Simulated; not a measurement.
# Angle-resolved view of the (100) face of fcc Rh (6-atom slab), part 2 of 3

Aim: the bands that angle-resolved photoemission would see on the (100) face of fcc Rh (6-atom slab), and the vacuum level.

DFT, LDA, plane-wave PAW, default files, scalar-relativistic (the session's first sound run).

So far, work function, upper face (eV): step 3 (relaxing the atoms) 5.47.

## (4) Layer-resolved bands, DOS and potential

This is the main run. States are solved along the surface zone's path and weighed by where they lie along the normal, since photoemission sees the top layers.

The input, input.yaml:

```yaml
crystal:
  lattice:
    - [2.6839652093, 0.0, 0.0]
    - [-2.6839652093, 2.6839652093, 0.0]
    - [0.0, 0.0, 22.48925]
  atoms:
    - { symbol: Rh, position: [1.0, 1.0, 0.703393573] }
    - { symbol: Rh, position: [1.0, 0.5, 0.6247325629] }
    - { symbol: Rh, position: [1.0, 1.0, 0.542194604] }
    - { symbol: Rh, position: [1.0, 0.5, 0.457805396] }
    - { symbol: Rh, position: [1.0, 1.0, 0.3752674371] }
    - { symbol: Rh, position: [1.0, 0.5, 0.296606427] }
kpoints:
  mp_grid: { grid: [20, 20, 1] }
scf:
  occupations: { method: fermi_dirac, width: 0.05 }
  n_extra_bands: 8
hamiltonian:
  xc: lda
  pseudopotentials: { kind: paw }
output:
  forces: true
  write_potential: true
  volumetric_format: []
  efg: { contact_densities: true }
  dos:
    projected: true
    de: 0.05
    e_range: [-30, 12]
    method: { smearing: { sigma: 0.15, scheme: gaussian } }
  eigenstates:
    kpoints:
      - [0.5, 0.0, 0.0]
      - [0.45833333, 0.0, 0.0]
      - [0.41666667, 0.0, 0.0]
      - [0.375, 0.0, 0.0]
      - [0.33333333, 0.0, 0.0]
      - [0.29166667, 0.0, 0.0]
      # [... 29 more points ...]
      - [0.05555556, 0.05555556, 0.0]
      - [0.02777778, 0.02777778, 0.0]
    e_range: [-8.0, 4.0]
    unfold:
      supercell_matrix: [[1, 0, 0], [0, 1, 0], [0, 0, 1]]
      layers:
        axis: 3
        edges: [0.118743, 0.416536, 0.416636, 0.583363, 0.583463, 0.881256]
```

Command:

```
$ dft run input.yaml --threads 4 --pin off --max-ram 12288MiB --backend cpu --events-out ev --progress --plain --runs-dir out
```

Numbers of over 12 decimals in the logs are rounded to 6 here.

The program printed:

```text
[...]
Crystal: 6 atoms, lattice volume = 162.005 Å³
Basis set: ecut = 420 eV, 3183 PW (Γ)
Bands: 59, of which v1, the nominal top of the filled ones, is band 51 counted from 1 (50 counted from 0)
Symmetry: 16 space group operations
[...]
k-points: 66 of 400
[...]
SCF iter   1: F=—  HF=-37669.223156 eV  |F-HF|=—  |Δ(HF+E_count)|=         —  Δρ=1.11e-2  dr2=2.87e-1  ethr=1.77e-3  ⟨swp⟩=8.6  Hψ=17678  notcnv=0  defer=10
[...]
SCF iter   9: F=-37669.174880 eV  HF=-37669.174880 eV  |F-HF|=1.12e-8  |Δ(HF+E_count)|=   1.88e-7  Δρ=2.69e-6  dr2=1.61e-8  ethr=9.80e-11  ⟨swp⟩=14.9  Hψ=32687  notcnv=0
SCF 1 converged in 9 iterations: F = -37669.174880 eV  dr2 = 1.61e-8
[...]
SCF converged after 9 iterations
Free energy (F): -37669.174880 eV
[...]
Internal energy: -37669.111882 eV  (E = F + TS)
E sigma→0 (E₀):  -37669.143381 eV
Entropy (-TS):   -0.062998 eV (-10.500 meV/atom)
Fermi energy:    8.583379 eV
[...]
--- Forces (eV/Å), atoms counted from 1 ---
  atom   1  Rh    -0.00000000    -0.00000000     0.01308453
  atom   2  Rh    -0.00000000     0.00000000    -0.01819916
  atom   3  Rh    -0.00000000     0.00000000    -0.20914219
  atom   4  Rh    -0.00000000     0.00000000     0.20914219
  atom   5  Rh    -0.00000000     0.00000000     0.01819916
  atom   6  Rh    -0.00000000     0.00000000    -0.01308453
  max |Σ_I F_I| component: 1.56e-17 eV/Å
[...]
atom   1  Rh V_zz =    +2.038288   η = 0.0000   by run symmetry: allowed
            electrostatic potential = -7015.602903 V   contact ρ = 786611.781185 e/Å³
  atom   2  Rh V_zz =    -1.743152   η = 0.0000   by run symmetry: allowed
            electrostatic potential = -7014.982705 V   contact ρ = 786621.618924 e/Å³
  atom   3  Rh V_zz =    +0.757960   η = 0.0000   by run symmetry: allowed
            electrostatic potential = -7015.128341 V   contact ρ = 786619.159764 e/Å³
  atom   4  Rh V_zz =    +0.757960   η = 0.0000   by run symmetry: allowed
            electrostatic potential = -7015.128341 V   contact ρ = 786619.159764 e/Å³
  atom   5  Rh V_zz =    -1.743152   η = 0.0000   by run symmetry: allowed
            electrostatic potential = -7014.982705 V   contact ρ = 786621.618924 e/Å³
  atom   6  Rh V_zz =    +2.038288   η = 0.0000   by run symmetry: allowed
            electrostatic potential = -7015.602903 V   contact ρ = 786611.781185 e/Å³
--- Band table (eV; the first three rows and the last of 66) ---
  k-point 0: bands = [... 47 lower, 7.6393, 7.9068, 7.9068, 8.1941, 8.7072, 8.7165, 8.9226, 8.9226, ... 4 higher]
  k-point 1: bands = [... 47 lower, 7.6539, 7.6612, 7.7832, 8.3075, 8.5533, 8.6986, 8.9218, 9.0427, ... 4 higher]
  k-point 2: bands = [... 47 lower, 7.6387, 7.6508, 7.7189, 8.3350, 8.3858, 8.4206, 8.5430, 8.9810, ... 4 higher]
  k-point 65: bands = [... 47 lower, 9.0386, 9.4049, 9.4049, 9.5674, 9.5674, 10.0071, 10.0071, 12.5391, ... 4 higher]
```

It took 16 s on 4 threads of Arm Neoverse V1, shared host; peak memory 0.73 GiB.

This step gave:

- free energy: -37669.1749 eV
- energy at zero smearing: -37669.1434 eV
- smearing term TS: 0.06300 eV
- Fermi energy: 8.583 eV
- share of occupied states in no projected shell: 0.0114 of the occupied states in the window
- DOS at the Fermi level: 7.736 states/eV/cell
- work function, upper face: 5.472 eV
- work function, lower face: 5.472 eV

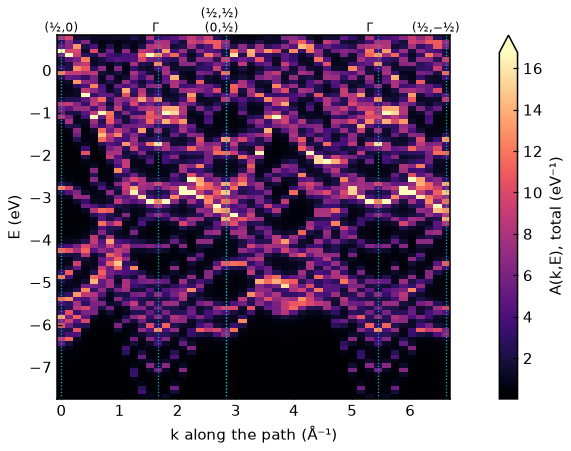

A(k,E), total over k along the path and E. Zero: Fermi level.

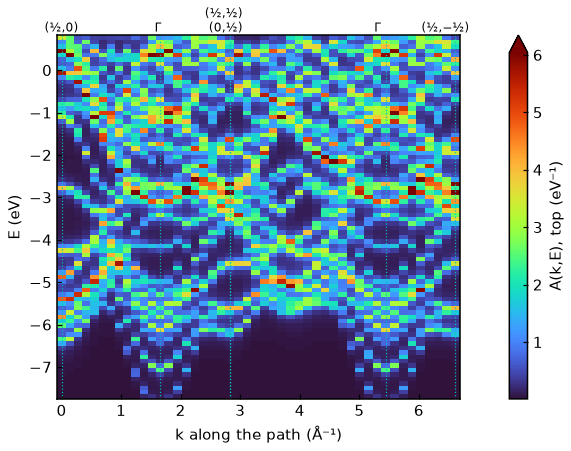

A(k,E), top over k along the path and E. Zero: Fermi level.

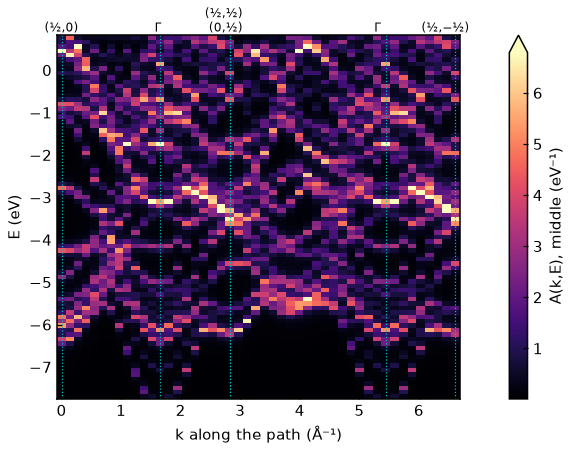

A(k,E), middle over k along the path and E. Zero: Fermi level.

Peaks of A(k,E) at the labelled points: for each region the eleven nearest the zero at most, each over 6 % of that point's highest, and the highest may be left out; weight and spread sum the levels within three half widths or 0.3 eV, so near peaks share levels. Peaks of the spectral function, the first 40 of 138 rows:

| point | weight on | E (eV) | A (1/eV) | weight near the peak | rms spread of levels (eV) |
| --- | --- | --- | --- | --- | --- |
| (½,0) | total | -5.42 | 13.18 | 2 | 0 |
| (½,0) | total | -4.86 | 12.95 | 2 | 0 |
| (½,0) | total | -4.24 | 12.56 | 2 | 0 |
| (½,0) | total | -2.78 | 12.77 | 2 | 0 |
| (½,0) | total | -1.06 | 12.91 | 4 | 0.118 |
| (½,0) | total | -0.84 | 13.33 | 4 | 0.118 |
| (½,0) | total | -0.06 | 12.86 | 2 | 0 |
| (½,0) | total | 0.44 | 24.83 | 4 | 0.005 |
| (½,0) | top | -5.8 | 4.355 | 1.125 | 0.093 |
| (½,0) | top | -5.42 | 5.444 | 0.833 | 0 |
| (½,0) | top | -4.86 | 5.04 | 0.78 | 0 |
| (½,0) | top | -4.24 | 3.929 | 0.624 | 0 |
| (½,0) | top | -2.78 | 3.983 | 0.623 | 0 |
| (½,0) | top | -1.08 | 5.148 | 1.301 | 0.114 |
| (½,0) | top | -0.84 | 3.369 | 1.301 | 0.114 |
| (½,0) | top | -0.06 | 5.875 | 0.924 | 0 |
| (½,0) | top | 0.44 | 7.627 | 1.225 | 0.005 |
| (½,0) | middle | -6 | 7.12 | 1.749 | 0.092 |
| (½,0) | middle | -5.82 | 4.783 | 1.749 | 0.092 |
| (½,0) | middle | -5.42 | 2.287 | 0.333 | 0 |
| (½,0) | middle | -4.86 | 2.875 | 0.44 | 0 |
| (½,0) | middle | -4.24 | 4.704 | 0.752 | 0 |
| (½,0) | middle | -2.78 | 4.8 | 0.752 | 0 |
| (½,0) | middle | -1.06 | 2.626 | 1.396 | 0.104 |
| (½,0) | middle | -0.84 | 6.588 | 1.396 | 0.104 |
| (½,0) | middle | -0.06 | 1.102 | 0.151 | 0 |
| (½,0) | middle | 0.44 | 9.569 | 1.55 | 0.005 |
| Γ | total | -1.42 | 7.5 | 2 | 0.117 |
| Γ | total | -1.18 | 9.69 | 5 | 0.174 |
| Γ | total | -1.12 | 10.11 | 5 | 0.174 |
| Γ | total | -0.96 | 13.73 | 6 | 0.194 |
| Γ | total | -0.68 | 13.63 | 5 | 0.209 |
| Γ | total | -0.38 | 6.954 | 3 | 0.135 |
| Γ | total | 0.12 | 13.3 | 4 | 0.105 |
| Γ | total | 0.34 | 14.12 | 5 | 0.159 |
| Γ | total | 0.56 | 8.972 | 4 | 0.135 |
| Γ | total | 0.64 | 8.821 | 4 | 0.151 |
| Γ | top | -1.76 | 5.271 | 0.825 | 0.008 |
| Γ | top | -1.42 | 2.287 | 0.788 | 0.114 |
| Γ | top | -1.18 | 4.146 | 1.859 | 0.166 |

The DOS has structure finer than the step of the table below, so its rows give means over 0.5 eV, whole bins alone (the curve runs from -9.72 to 0.475 eV). Peaks (eV: height): total -5.22: 9.86, -2.83: 14.2, -0.82: 10.7; Rh 4d -5.22: 8.60, -4.22: 8.32, -2.83: 13.4, -0.82: 10.0; Rh 5s -5.53: 1.41, -2.83: 0.615, -0.82: 0.526; Rh 5p* -4.22: 0.163, -2.92: 0.249, -2.02: 0.210, -0.72: 0.171.

* holds the states left over by the projection beside any projected weight of its own. The DOS by E, zero at the Fermi level; means over each step; values in states/eV/cell:

```
E (eV)   total    Rh 4d   Rh 5s   Rh 5p*
  -8.5  3.9e-5        0  3.9e-5   2.8e-7
  -8.0  0.0798   4.2e-4  0.0787   7.1e-4
  -7.5   0.258  0.00385   0.250  0.00355
  -7.0   0.465   0.0263   0.429  0.00950
  -6.5    1.20    0.532   0.651   0.0188
  -6.0    5.41     4.22    1.14   0.0458
  -5.5    9.35     7.97    1.29   0.0896
  -5.0    8.71     7.66   0.941    0.107
  -4.5    7.62     6.99   0.497    0.127
  -4.0    7.15     6.70   0.324    0.126
  -3.5    7.40     6.88   0.402    0.121
  -3.0    11.5     10.8   0.532    0.206
  -2.5    8.88     8.29   0.435    0.155
  -2.0    8.63     8.05   0.390    0.184
  -1.5    8.70     8.15   0.401    0.149
  -1.0    9.28     8.68   0.460    0.146
  -0.5    9.26     8.69   0.419    0.153
   0.0    8.38     7.79   0.475    0.118
```

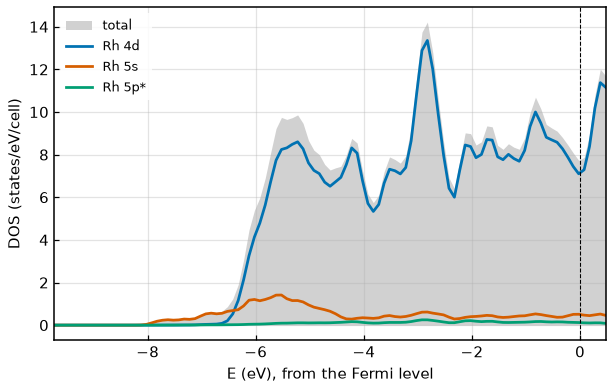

DOS against E.

This run's widths, added to any smearing of the DOS itself: Gaussian 0.15 eV, Lorentzian 0.2 eV plus 0.03 an eV of depth. Intensity against binding energy, zero at the Fermi level; values in % of the maximum within 13 eV:

| binding energy (eV) | 21.2 eV | 150 eV | 400 eV | 1486.7 eV | 8047.8 eV |
| --- | --- | --- | --- | --- | --- |
| -1 | 2.76 | 2.90 | 2.75 | 2.64 | 2.64 |
| 0 | 41.0 | 43.4 | 40.8 | 38.8 | 38.6 |
| 1 | 87.0 | 92.8 | 86.5 | 81.8 | 80.2 |
| 2 | 84.6 | 91.0 | 83.9 | 78.5 | 76.5 |
| 3 | 92.1 | 91.1 | 92.2 | 93.0 | 93.4 |
| 4 | 62.6 | 61.6 | 62.7 | 63.5 | 64.5 |
| 5 | 64.3 | 62.2 | 65.0 | 67.7 | 75.5 |
| 6 | 32.2 | 28.4 | 33.1 | 37.8 | 49.9 |
| 7 | 3.84 | 4.02 | 4.11 | 4.76 | 10.3 |
| 8 | 1.48 | 1.51 | 1.54 | 1.72 | 3.22 |
| 9 | 0.846 | 0.830 | 0.861 | 0.910 | 1.18 |

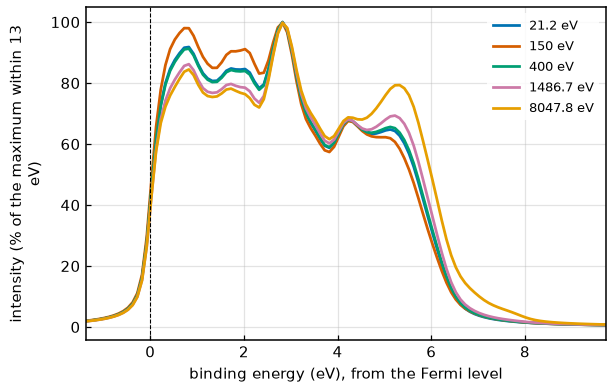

Intensity against binding energy.

Maxima picked by a test of local sharpness, so broad peaks and shoulders can be missing; peaks within 0.45 eV of a curve's cut are left out. Valence peaks, by row:

| photon energy (eV) | binding energy (eV) | height (% of the maximum within 13 eV) | main shell | its share (%) |
| --- | --- | --- | --- | --- |
| 21.2 | 5.1 | 64.77 | Rh 4d | 99.88 |
| 21.2 | 4.25 | 68.01 | Rh 4d | 99.92 |
| 21.2 | 2.85 | 100 | Rh 4d | 99.92 |
| 21.2 | 2 | 84.64 | Rh 4d | 99.92 |
| 21.2 | 1.7 | 84.78 | Rh 4d | 99.92 |
| 21.2 | 0.8 | 92.07 | Rh 4d | 99.93 |
| 150 | 4.25 | 67.71 | Rh 4d | 98.62 |
| 150 | 2.8 | 100 | Rh 4d | 98.95 |
| 150 | 2 | 91.13 | Rh 4d | 98.93 |
| 150 | 1.75 | 90.5 | Rh 4d | 98.83 |
| 150 | 0.8 | 98.3 | Rh 4d | 98.68 |
| 400 | 5.15 | 65.63 | Rh 4d | 98.82 |
| 400 | 4.25 | 68.08 | Rh 4d | 99.5 |
| 400 | 2.85 | 100 | Rh 4d | 99.59 |
| 400 | 2 | 84.01 | Rh 4d | 99.58 |
| 400 | 1.7 | 84.28 | Rh 4d | 99.56 |
| 400 | 0.8 | 91.53 | Rh 4d | 99.53 |
| 1487 | 5.2 | 69.39 | Rh 4d | 97.61 |
| 1487 | 4.25 | 68.16 | Rh 4d | 98.93 |
| 1487 | 2.85 | 100 | Rh 4d | 99.08 |
| 1487 | 1.7 | 79.79 | Rh 4d | 99.03 |
| 1487 | 0.8 | 86.37 | Rh 4d | 99.02 |
| 8048 | 5.3 | 79.45 | Rh 4d | 79.91 |
| 8048 | 4.25 | 68.85 | Rh 4d | 90.56 |
| 8048 | 2.85 | 100 | Rh 4d | 91.63 |
| 8048 | 1.7 | 78.27 | Rh 4d | 91.36 |
| 8048 | 0.8 | 84.59 | Rh 4d | 91.31 |

The planar mean, electrostatic potential oscillates, so the rows of the table below give means over windows of 1.83 Å about each position, cut where the curve ends. Its maxima inside the range that stand out by 2 % of the span (Å: eV): 7.6: -5.15, 9.4: -3.96, 11.2: -3.14, 13.1: -3.96, 14.9: -5.15. Its minima: 6.6: -21.8, 8.4: -22.4, 10.3: -22.2, 12.2: -22.2, 14.1: -22.4, 15.9: -21.8.

From the Fermi level. Table of planar mean, electrostatic potential by z; means over each step:

```
z (Å)  planar mean, electrostatic potential (eV)
 0.92                                       5.47
 2.75                                       5.47
 4.58                                       4.96
 6.41                                      -11.9
 8.23                                      -14.1
10.07                                      -13.6
11.89                                      -13.3
13.73                                      -13.7
15.55                                      -13.7
17.38                                       3.18
19.21                                       5.46
21.05                                       5.47
```

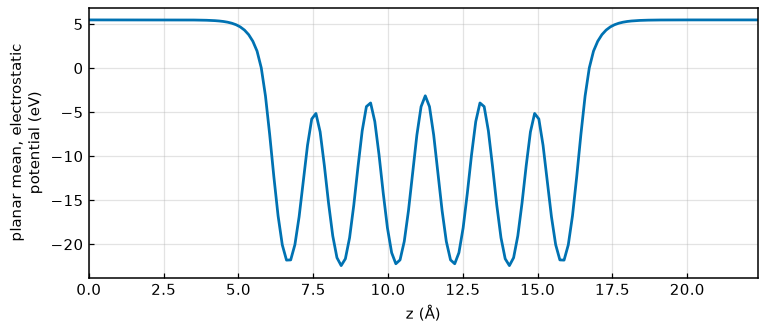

Planar mean, electrostatic potential against z.

Shapes are the site's partial DOS without matrix elements, which overweights lines from ligand s bands. Table of intensity, Rh L-beta2 by emission energy less the core level's binding energy, zero at the Fermi level; read off at these points:

| emission energy less the core level's binding energy (eV) | intensity, Rh L-beta2 (% of the unpolarised maximum) |
| --- | --- |
| -9.0 | 9.42 |
| -8.0 | 15.1 |
| -7.0 | 28.0 |
| -6.0 | 54.1 |
| -5.0 | 78.3 |
| -4.0 | 89.7 |
| -3.0 | 99.0 |
| -2.6 | 99.9 |
| -2.0 | 97.5 |
| -1.0 | 86.9 |
| 0.0 | 57.6 |
| 1.0 | 27.7 |

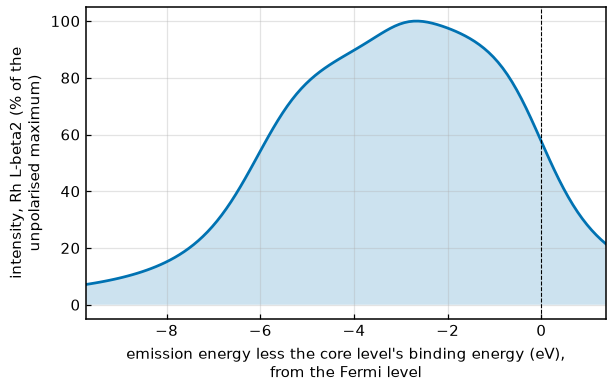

Intensity, Rh L-beta2 against emission energy less the core level's binding energy.

Window up to 0.5 eV. Shell moments, by row:

| element | shell | occupied states an atom | centre of occupied part (eV) | rms width of occupied part (eV) | centre up to the window's top (eV) | rms width up to the window's top (eV) |
| --- | --- | --- | --- | --- | --- | --- |
| Rh | 5s | 0.7403 | -4.289 | 2.084 | -4.027 | 2.285 |
| Rh | 5p* | 0.1423 | -2.84 | 1.694 | -2.645 | 1.805 |
| Rh | 4d | 8.117 | -2.958 | 1.749 | -2.625 | 1.931 |

Recipe: projected DOS times atomic cross section and asymmetry factor (unpolarised light, 54.7° from the beam), occupied states only, Fermi edge at 300 K, a Lorentzian width of 0.2 eV growing by 0.03 eV per eV of binding energy, and a resolution of 0.15 eV. Each atom is damped by exp[−depth/(λ cos θ)], θ = 75° from the normal, λ from the universal curve. Curves are cut 10 eV under the photon energy, above any shell that the free atom's threshold puts out of reach, or at the lower edge of the window: 9.8 eV at 21.2 eV, 9.8 eV at 150 eV, 9.8 eV at 400 eV, 9.8 eV at 1486.7 eV and 9.8 eV at 8047.8 eV. A star in tables and legends marks shells that hold the states left over by the projection (1.1 % of the filled ones), a stand-in for orbitals that the files don't project on. Matrix elements of the solid and inelastic losses aren't modelled, nor non-dipole terms, which matter above 3 keV.

How the area divides among the shells (%):

```
shell  21.2 eV  150 eV  400 eV  1486.7 eV  8047.8 eV
Rh 5s      0.0     1.8     0.7        1.5       13.5
Rh 4d     99.9    98.1    99.3       98.4       86.1
```

Regions along c: top from 13.1 to 19.8 Å, middle from 9.4 to 13.1 Å.

States with weight above 0.08 nearest the zero at (½,0) of the zone, within the window kept, -7.9 to 0.8 eV (levels that the program groups as degenerate share a row):

```
E (eV)  weight, total  weight, top  weight, middle
 -5.81           2.00         0.65            0.69
 -5.42           2.00         0.83            0.33
 -4.86           2.00         0.78            0.44
 -4.23           2.00         0.62            0.75
 -2.78           2.00         0.62            0.75
 -1.07           2.00         0.81            0.38
 -0.83           2.00         0.49            1.02
 -0.05           2.00         0.92            0.15
  0.44           2.00         0.59            0.81
  0.46           2.00         0.63            0.74
```

States with weight above 0.08 nearest the zero at Γ of the zone, within the window kept, -7.9 to 0.8 eV (levels that the program groups as degenerate share a row):

| E (eV) | weight, total | weight, top | weight, middle |
| --- | --- | --- | --- |
| -1.11 | 1.00 | 0.29 | 0.41 |
| -0.96 | 1.00 | 0.34 | 0.32 |
| -0.94 | 1.00 | 0.44 | 0.12 |
| -0.68 | 2.00 | 0.56 | 0.87 |
| -0.39 | 1.00 | 0.23 | 0.55 |
| 0.12 | 1.00 | 0.36 | 0.28 |
| 0.13 | 1.00 | 0.19 | 0.63 |
| 0.34 | 2.00 | 0.91 | 0.17 |
| 0.55 | 1.00 | 0.48 | 0.04 |
| 0.65 | 1.00 | 0.38 | 0.25 |

States with weight above 0.08 nearest the zero at (0,½) of the zone, within the window kept, -7.9 to 0.8 eV (levels that the program groups as degenerate share a row):

```
E (eV)  weight, total  weight, top  weight, middle
 -3.29           2.00         0.55            0.90
 -3.07           2.00         0.76            0.48
 -2.89           2.00         0.83            0.34
 -2.68           2.00         0.87            0.26
 -1.97           2.00         0.59            0.83
 -1.63           2.00         0.76            0.48
 -0.66           2.00         0.48            1.04
 -0.09           2.00         0.65            0.69
  0.21           2.00         0.91            0.19
  0.62           2.00         0.65            0.70
```

States with weight above 0.08 nearest the zero at (½,½) of the zone, within the window kept, -7.9 to 0.8 eV (levels that the program groups as degenerate share a row):

```csv
E (eV),"weight, total","weight, top","weight, middle"
-3.29,2.00,0.55,0.90
-3.07,2.00,0.76,0.48
-2.89,2.00,0.83,0.34
-2.68,2.00,0.87,0.26
-1.97,2.00,0.59,0.83
-1.63,2.00,0.76,0.48
-0.66,2.00,0.48,1.04
-0.09,2.00,0.65,0.69
0.21,2.00,0.91,0.19
0.62,2.00,0.65,0.70
```

The largest force component on a free atom is 0.018 eV/Å, so the atoms are at rest for these settings too. At the Fermi level the DOS is 7.74 states/eV a cell, and on the broadened curves Rh 4d holds 92 % of the total there.

[end of part 2 of 3]

[Logs are printed without paths, hosts, clocks, repeated set-up lines and the standing remarks that a program may print on its own settings, such as how far it seeks lower states.]

[Hosts, paths, dates, database ids (printed as entryN), source tags and the programs' standing remarks are cut or masked in the printed files.]

[Maps of the electrostatic potential energy from the program leave out the sawtooth potential of an applied field or a dipole correction, so their vacuum need not be flat; work functions include it.]
